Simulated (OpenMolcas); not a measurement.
## Multiconfigurational calculation for Cu³⁺

- system: Cu³⁺, among 6 point charges of −0.5 e at 2.14 Å, trigonal prism (D3h), axial distortion 0.99, whose field is part of the energies.
- method: state-averaged SS-CASPT2, IPEA shift 0.25, imaginary shift 0.1 hartree, closed shells 3s 3p correlated, active space 8 electrons in the shell 3d, basis ANO-RCC-VDZP, DKH2 scalar Hamiltonian, spin-orbit coupling by RASSI with atomic mean-field integrals (OpenMolcas)

**Input file**
```
&GATEWAY
Coord
1

Cu 0.0 0.0 0.0
Basis=ANO-RCC-VDZP
Group=NoSym
NoMove
AngMom=0.0 0.0 0.0
AMFI
XField
6 Angstrom 0
1.605460 0.000000 1.414955 -0.500000
-0.802730 1.390369 1.414955 -0.500000
-0.802730 -1.390369 1.414955 -0.500000
1.605460 0.000000 -1.414955 -0.500000
-0.802730 1.390369 -1.414955 -0.500000
-0.802730 -1.390369 -1.414955 -0.500000
&SEWARD
&RASSCF
FileOrb=start.orb
Symmetry=1
Spin=3
nActEl=8 0 0
Inactive=9
Ras2=5
CIRoot=10 10 1
SDav=10
CIMx=300
Iter=120 100
PrWF=0.3
OrbListing=Nothing
MaxOrb=0
>>> COPY $Project.JobIph JOB001
&RASSCF
FileOrb=start.orb
Symmetry=1
Spin=1
nActEl=8 0 0
Inactive=9
Ras2=5
CIRoot=15 15 1
SDav=15
CIMx=300
Iter=120 100
PrWF=0.3
OrbListing=Nothing
MaxOrb=0
>>> COPY $Project.JobIph JOB002
&RASSI
NrOfJobIphs=2 10 15
1 2 3 4 5 6 7 8 9 10
1 2 3 4 5 6 7 8 9 10 11 12 13 14 15
IphNames
JOB001
JOB002
EJob
SpinOrbit
DIPRint=1.0
SOCoupling=1000.0
Subsets=2
Property=9
'ANGMOM' 1 'ANGMOM' 2 'ANGMOM' 3 'MLTPL  1' 1 'MLTPL  1' 2 'MLTPL  1' 3
'AMFI' 1 'AMFI' 2 'AMFI' 3
SOProperty=3
'ANGMOM' 1 'ANGMOM' 2 'ANGMOM' 3
>>> COPY JOB001 $Project.JobIph
&CASPT2
Multistate=10 1 2 3 4 5 6 7 8 9 10
NoMult
Frozen=5
IPEA=0.25
Imaginary=0.1
MaxIter=60
WThr=0.0 0.3 0.05
PrWF=0.5
NoMix
>>> COPY JOB002 $Project.JobIph
&CASPT2
Multistate=15 1 2 3 4 5 6 7 8 9 10 11 12 13 14 15
NoMult
Frozen=5
IPEA=0.25
Imaginary=0.1
MaxIter=60
WThr=0.0 0.3 0.05
PrWF=0.5
NoMix
```

The file start.orb holds starting orbitals from an earlier step. A driver script formed the levels outside the program, from RASSI's spin-orbit matrix and the CASPT2 energies (for multi-state variants, the effective Hamiltonian), averaged over the components of each term or state. The log and the time are those of the CASPT2 step.

Hardware: 1 thread of Arm Neoverse V2, 24 GiB of memory available, shared host.

Launched with:
```bash
OMP_NUM_THREADS=1 MOLCAS_MEM=1689 MOLCAS_PROJECT=a pymolcas a.inp > a.log  # once for each step of the input, in one work folder
```

**Log (extracts)**
```
--- CASPT2 ---
Orbital specifications:
      -----------------------

      Symmetry species                           1
                                                 a
      Frozen orbitals                            5
      Inactive orbitals                          4
      Active orbitals                            5
      Secondary orbitals                        20
      Deleted orbitals                           0
      Number of basis functions                 34
Type of calculation                        SS-CASPT2
      Fock operator                              state-specific
      IPEA shift                                 0.25
      Real shift                                 0.00
      Imaginary shift                            0.10
      The input orbitals will be transformed to quasi-canonical
Reference energy:       -1653.1385948335
      E2 (Non-variational):      -0.4158320336
      Shift correction:          -0.0000773117
      E2 (Variational):          -0.4159093454
      Total energy:           -1653.5545041789
      Residual norm:              0.0000000664
      Reference weight:           0.95033
      Contributions to the CASPT2 correlation energy
      Active & Virtual Only:         -0.2015947957
      One Inactive Excited:          -0.1651517580
      Two Inactive Excited:          -0.0490854800
Reference energy:       -1653.1374188982
      E2 (Non-variational):      -0.4173154154
      Shift correction:          -0.0000785957
      E2 (Variational):          -0.4173940111
      Total energy:           -1653.5548129093
      Residual norm:              0.0000000568
      Reference weight:           0.94990
      Contributions to the CASPT2 correlation energy
      Active & Virtual Only:         -0.2023306823
      One Inactive Excited:          -0.1658387923
      Two Inactive Excited:          -0.0491459407
::    CASPT2 Root  1     Total energy:  -1653.55450418
::    CASPT2 Root  2     Total energy:  -1653.55481291
::    CASPT2 Root  3     Total energy:  -1653.55481291
::    CASPT2 Root  4     Total energy:  -1653.55384753
::    CASPT2 Root  5     Total energy:  -1653.55384746
::    CASPT2 Root  6     Total energy:  -1653.54832298
::    CASPT2 Root  7     Total energy:  -1653.54832329
::    CASPT2 Root  8     Total energy:  -1653.46580993
::    CASPT2 Root  9     Total energy:  -1653.46580994
::    CASPT2 Root 10     Total energy:  -1653.46001419
--- CASPT2 ---
Orbital specifications:
      -----------------------

      Symmetry species                           1
                                                 a
      Frozen orbitals                            5
      Inactive orbitals                          4
      Active orbitals                            5
      Secondary orbitals                        20
      Deleted orbitals                           0
      Number of basis functions                 34
Type of calculation                        SS-CASPT2
      Fock operator                              state-specific
      IPEA shift                                 0.25
      Real shift                                 0.00
      Imaginary shift                            0.10
      The input orbitals will be transformed to quasi-canonical
Reference energy:       -1653.0546808541
      E2 (Non-variational):      -0.4311201753
      Shift correction:          -0.0000822719
      E2 (Variational):          -0.4312024472
      Total energy:           -1653.4858833013
      Residual norm:              0.0000000264
      Reference weight:           0.94774
      Contributions to the CASPT2 correlation energy
      Active & Virtual Only:         -0.2069836543
      One Inactive Excited:          -0.1669183204
      Two Inactive Excited:          -0.0572182006
Reference energy:       -1653.0546808540
      E2 (Non-variational):      -0.4313665664
      Shift correction:          -0.0000823923
      E2 (Variational):          -0.4314489586
      Total energy:           -1653.4861298127
      Residual norm:              0.0000000265
      Reference weight:           0.94769
      Contributions to the CASPT2 correlation energy
      Active & Virtual Only:         -0.2069631204
      One Inactive Excited:          -0.1671365025
      Two Inactive Excited:          -0.0572669435
::    CASPT2 Root  1     Total energy:  -1653.48588330
::    CASPT2 Root  2     Total energy:  -1653.48612981
::    CASPT2 Root  3     Total energy:  -1653.48463429
::    CASPT2 Root  4     Total energy:  -1653.48463429
::    CASPT2 Root  5     Total energy:  -1653.48299523
::    CASPT2 Root  6     Total energy:  -1653.43391447
::    CASPT2 Root  7     Total energy:  -1653.43253621
::    CASPT2 Root  8     Total energy:  -1653.43253622
::    CASPT2 Root  9     Total energy:  -1653.43440220
::    CASPT2 Root 10     Total energy:  -1653.43457071
::    CASPT2 Root 11     Total energy:  -1653.43234941
::    CASPT2 Root 12     Total energy:  -1653.43234916
::    CASPT2 Root 13     Total energy:  -1653.42440233
::    CASPT2 Root 14     Total energy:  -1653.42442622
::    CASPT2 Root 15     Total energy:  -1653.27575753
```

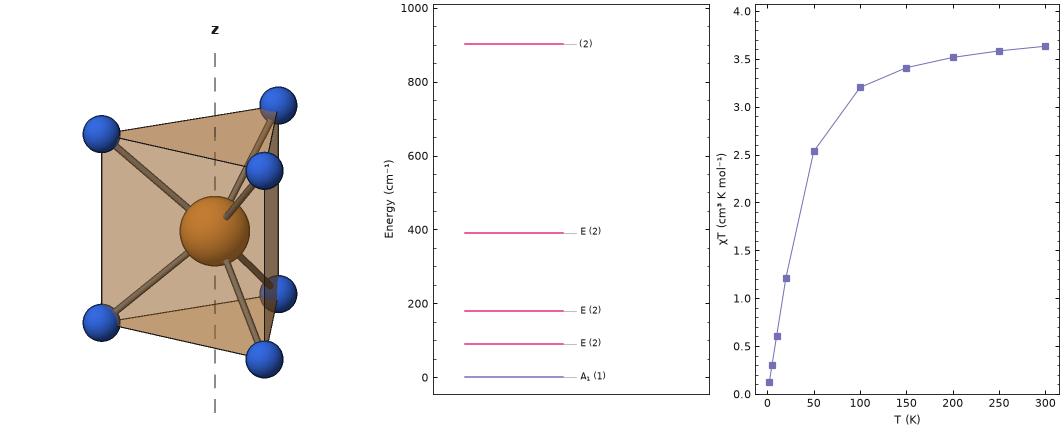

*Cu³⁺ (3d⁸) among 6 point charges of −0.5 e at 2.14 Å, arranged as: trigonal prism (D3h), axial distortion 0.99, with its levels and susceptibility. Labels give the representation in O, Td, D4 or D3 as the site allows (double group for half-integer spin) where it could be assigned and, in brackets, the degeneracy; spin-free states, where drawn, share the zero of the spin-orbit levels. Powder susceptibility by Van Vleck's formula.*

The ground level is A₁, non-degenerate, 100 % from states of spin multiplicity 3. The next level lies at 90 cm⁻¹ (E). χT is 0.122 cm³ K mol⁻¹ at 2 K and 3.63 at 300 K, an effective moment of 5.39 μB.

**Key numbers**

- outcome: converged
- energy of the lowest spin-free term: −1653.55481 hartree
- energy of the lowest spin-orbit level: −1653.56128 hartree
- CASPT2 correlation energy: −0.4162 hartree
- largest spread among components of a term: 54.1 cm⁻¹
- lowest reference weight: 0.943
- wall time: 1.9 s

**Remarks**

The components of ¹E, which symmetry makes degenerate, are split by 54 cm⁻¹ in CASPT2. This is an artefact; the levels of such states rest on averages and are uncertain by about as much. Caveats: point charges lack covalency, field too small at true ligand charges.
